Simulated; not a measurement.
Single-point calculation, with input and output: Al

System: Al (P6₃/mmc, 4 atoms in the cell).
Method: DFT, r2SCAN, plane waves, PAW, no spin polarisation.

The structure derives from a Materials Project entry.

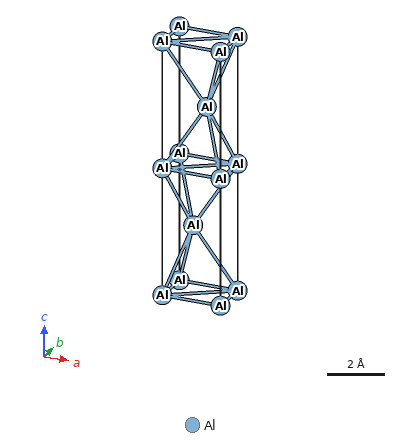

Figure 1. The structure as given in the input (ball-and-stick view of the cell of the calculation, seen slightly off an axis). Near neighbours in the crystal (not all of them lie inside the picture): Al has 12 Al at 2.80 to 2.81 Å.

Key numbers:

```csv
quantity,value
outcome,converged
space group (tolerance 0.01 Å),P6₃/mmc (194)
electrons treated,12
free energy,−2161.5759 eV
Fermi energy,8.532 eV
gap on the k-point mesh,none (metallic)
pressure,2.05 GPa
largest force (length of the vector),under 0.001 eV/Å
hardware,"1 thread of Intel Xeon @ 2.50GHz (Skylake/Cascade Lake), 128 GiB of memory available, shared host"
wall time,17 s
peak memory,0.69 GiB
```

Remarks:

Settings chosen away from the usual ones: scf.convergence.dr2_threshold set to 1e-05. These settings are looser than, or depart from, a standard set-up, so the numbers are not reference values for this system. Warnings of the run: the SCF threshold is loose for the printed forces; the SCF threshold is looser than advised for the printed stress.

Input file:
```yaml
crystal:
  lattice:
    - [2.8018366576, 0.0, 0.0]
    - [-1.4009183288, 2.4264617228, 0.0]
    - [0.0, 0.0, 9.1969071719]
  atoms:
    - { symbol: Al, position: [0.0, 0.0, 0.0] }
    - { symbol: Al, position: [0.3333333333, 0.6666666667, 0.25] }
    - { symbol: Al, position: [0.0, 0.0, 0.5] }
    - { symbol: Al, position: [0.6666666667, 0.3333333333, 0.75] }
basis:
  ecutwfc: 500
kpoints:
  mp_grid: { grid: [18, 18, 6] }
hamiltonian:
  xc: r2scan
scf:
  occupations: { method: gaussian, width: 0.1 }
  convergence: { dr2_threshold: 1.0e-05 }
output:
  forces: true
  eigenvalues: true
  stress: true
```

Command:
```bash
dft run input.yaml --threads 1 --pin off --max-ram 2560MiB --backend cpu --events-out ev --progress --plain --runs-dir out
```

What the program printed:
```
Warning: scf.convergence.dr2_threshold = 1e-5 eV is looser than this run's default, which is 1e-7 eV or tighter. The error in the forces grows as the threshold's square root, so leave the key out unless less accurate forces are enough
Warning: output.stress: scf.convergence.dr2_threshold = 1e-5 eV is looser than the 4e-10 eV advised for a printed stress (1e-10 eV for each atom of the cell: 4). What an SCF threshold leaves in a stress goes as its square root, and in the free energy as the threshold itself, and one threshold admits the most on a small cell: of the crystals measured, under no hybrid functional and no lock of the moments, on runs that ended without the residual-converged pass, on stresses that held no estimate of that error, the worst erred by over 100 MPa in a component at 1e-7 eV an atom and by under 5 at 1e-10. Set scf.convergence.dr2_threshold to 4e-10 eV or tighter. The threshold is an SCF's pass mark: one that does not reach it within its budget of iterations ends unconverged, or closes short of it on a stop that the run arms, and scf.convergence.dr2_threshold's page says what that costs each kind of run
Engine: dft, x86_64-unknown-linux-gnu
Pseudopotentials: kind: paw
Pseudopotential: Al, paw, valence charge 3, recommended cutoff 500 eV (meta_gga), Al.paw
Functional definition: r2SCAN
  parameter k0 = 0.174
  parameter k1 = 0.065
  parameter a1 = 4.9479
  exchange = r2scan_x(k0 = k0, k1 = k1, a1 = a1)
  correlation = r2scan_c
Crystal: 4 atoms, lattice volume = 62.526 Å³
Basis set: ecut = 500 eV, 1569 PW (Γ), exchange–correlation on 96×96×288 points (64 copies of the dense FFT grid, shifted against one another)
Bands: 10, of which v1, the nominal top of the filled ones, is band 6 counted from 1 (5 counted from 0)
Symmetry: 24 space group operations
Space group: P63/mmc (ITA 194), of the structure as read, at distance tolerance 4.0e-5 Å
k-points: 148 of 1944
Non-local potential: Al, projectors of the file, l = 0: 2, l = 1: 2, l = 2: 1
PAW form: soft (Blöchl's): semilocal exchange-correlation on the pseudo side does not see the compensation charge
PAW frozen core: Al, regenerated for the run's functional (the file was generated under x = pbe(κ = 0.804, μ = 0.2195149727645171), c = pbe(β = 0.06672455060314922))
PAW one-centre angular grid: Al, 302 points (default); XC on 160 Gauss nodes
Initial density: superposition of atomic densities (neutral atoms: chi_scale 0, normalization atom), corrected by the library's trained network
Initial wavefunctions: pseudopotential atomic-orbital guess
Functional: x = r2scan, c = r2scan; τ floored in thin density (d = 2e-4 eV/Å³)
SCF iter   1: F=—  HF=-2161.550200 eV  |F-HF|=—  |Δ(HF+E_count)|=         —  Δρ=3.33e-3  dr2=7.12e-3  dr2_τ=2.09e-2  ethr=1.77e-3  ⟨swp⟩=7.0  Hψ=12724  notcnv=0
preconditioner: auto → none  [metal: Δε(μ)=0.023 eV  Ē_g=8.100 eV  σ=0.100 eV  W_gap=0.13  n_scr=6 (ndim 8)  ℏωp=16.3 eV  f_vac=0.000  D(μ)=1.53/eV (n_scr^D=6)  sad-step TF]
SCF iter   2: F=—  HF=-2161.576947 eV  |F-HF|=—  |Δ(HF+E_count)|=   2.67e-2  Δρ=2.85e-3  dr2=5.40e-3  dr2_τ=1.58e-5  ethr=5.93e-5  ⟨swp⟩=2.0  Hψ=4092  notcnv=0  defer=53
SCF iter   3: F=—  HF=-2161.575868 eV  |F-HF|=—  |Δ(HF+E_count)|=   1.08e-3  Δρ=4.54e-4  dr2=1.13e-4  dr2_τ=4.62e-6  ethr=4.50e-5  ⟨swp⟩=1.0  Hψ=1427  notcnv=0  defer=53
SCF iter   4: F=—  HF=-2161.575869 eV  |F-HF|=—  |Δ(HF+E_count)|=   1.21e-6  Δρ=2.17e-4  dr2=2.60e-5  dr2_τ=4.30e-7  ethr=9.42e-7  ⟨swp⟩=1.8  Hψ=2004  notcnv=0  defer=53
SCF iter   5: F=—  HF=-2161.575883 eV  |F-HF|=—  |Δ(HF+E_count)|=   1.37e-5  Δρ=7.69e-5  dr2=1.59e-5  dr2_τ=5.35e-8  ethr=2.16e-7  ⟨swp⟩=2.0  Hψ=2093  notcnv=0  defer=53
SCF iter   6: F=-2161.575878 eV  HF=-2161.575878 eV  |F-HF|=9.54e-8  |Δ(HF+E_count)|=   4.43e-6  Δρ=2.17e-5  dr2=3.42e-7  dr2_τ=8.25e-10  ethr=8.33e-8  ⟨swp⟩=7.0  Hψ=9019  notcnv=0
SCF 1 converged in 6 iterations: F = -2161.575878 eV  dr2 = 3.42e-7
  greatest PAW one-centre occupation: 0.442 electrons in one spin orbital (limit 2), on the Al atom at site 2 (counted from 0), in its partial waves of l = 0
```

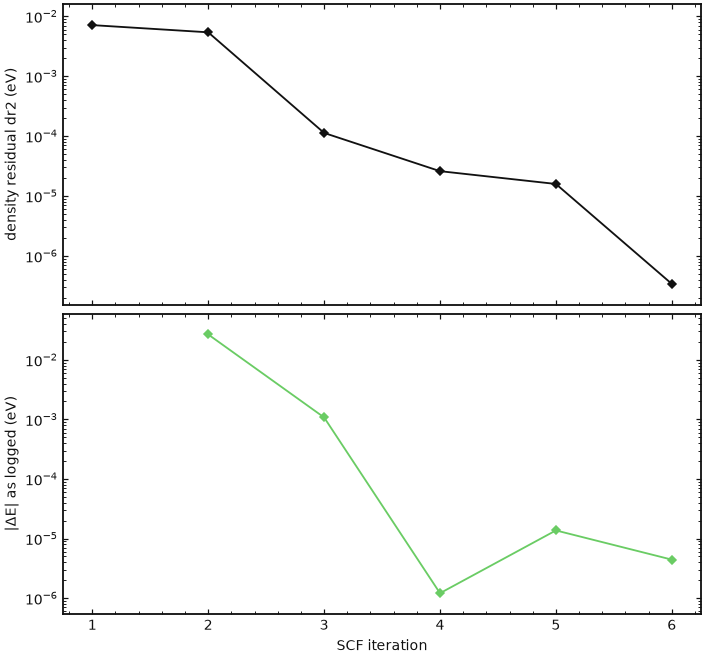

Figure 2. Convergence of the self-consistent field: density residual dr2 and size of the energy change against the SCF iteration. The residual falls at every step.

```
SCF converged after 6 iterations
Free energy (F): -2161.575878 eV
Harris-Foulkes:  -2161.575878 eV  (|F-HF|=9.54e-8)
Internal energy: -2161.568249 eV  (E = F + TS)
E sigma→0 (E₀):  -2161.572064 eV
Entropy (-TS):   -0.007629 eV (-1.907 meV/atom)
Fermi energy:    8.532120 eV
--- Per-component energies (eV) ---
  E_band       = 44.137595
  E_kinetic    = 95.252442
  E_local      = 44.342325  (includes V_loc(G=0)·N_el)
  E_nonlocal   = 38.764005
  E_hartree    = 0.511536
  E_xc         = -148.189791
  E_vxc        = -126.393756  (∫ρ·V_xc dr)
  E_paw        = -1892.606167  (= ΣΔE_a)
  E_vpaw       = -13.788422  (= ΣTr[D̂ρ^β])
  E_aug_tail   = -0.000003  (compensation charges beyond the density's cutoff)
  E_vtau       = 4.937684  (kinetic-family band-sum trace: ∫τ·v_τ [+ j·A + Jᵃ·Aᵃ] dr)
  E_ewald      = -299.402166
  E_core_change = -0.240432  (= ΣΔE_core)
  E_smearing   = -0.007629  (= −TS)
  E_closure    = -0.000000  (closes the sum)
  Σ components = -2161.575878   (vs F -2161.575878, Δ=0.00e0)
--- Forces (eV/Å), atoms counted from 1 ---
  atom   1  Al    -0.00000000     0.00000000     0.00000000
  atom   2  Al     0.00000000     0.00000000     0.00000000
  atom   3  Al    -0.00000000     0.00000000     0.00000000
  atom   4  Al     0.00000000    -0.00000000    -0.00000000
  max |Σ_I F_I| component: 5.78e-19 eV/Å
--- Stress (GPa, compression-positive) ---
        2.042434       0.000000       0.000000
       -0.000000       2.042434       0.000000
        0.000000       0.000000       2.057880
  P = ⅓ Tr σ = 2.0476 GPa (20.476 kbar)
--- Band table (eV; the first three rows and the last of 148) ---
  k-point 0: bands = ["-3.6832", "-1.8421", "-1.8359", "3.2849", "3.8728", "12.2226", "12.2231", "20.4686", "20.4686", "20.5212"]
  k-point 1: bands = ["-3.6316", "-2.3999", "-1.1789", "2.4054", "4.8426", "10.5829", "13.9320", "20.5061", "20.5062", "20.5609"]
  k-point 2: bands = ["-3.4771", "-2.8605", "-0.4212", "1.3777", "6.1408", "9.0192", "15.6988", "19.2924", "20.6171", "20.6171"]
  k-point 147: bands = ["5.2005", "5.2005", "5.2581", "5.2581", "5.4679", "5.4679", "8.2612", "8.2612", "9.2276", "9.2276"]
```
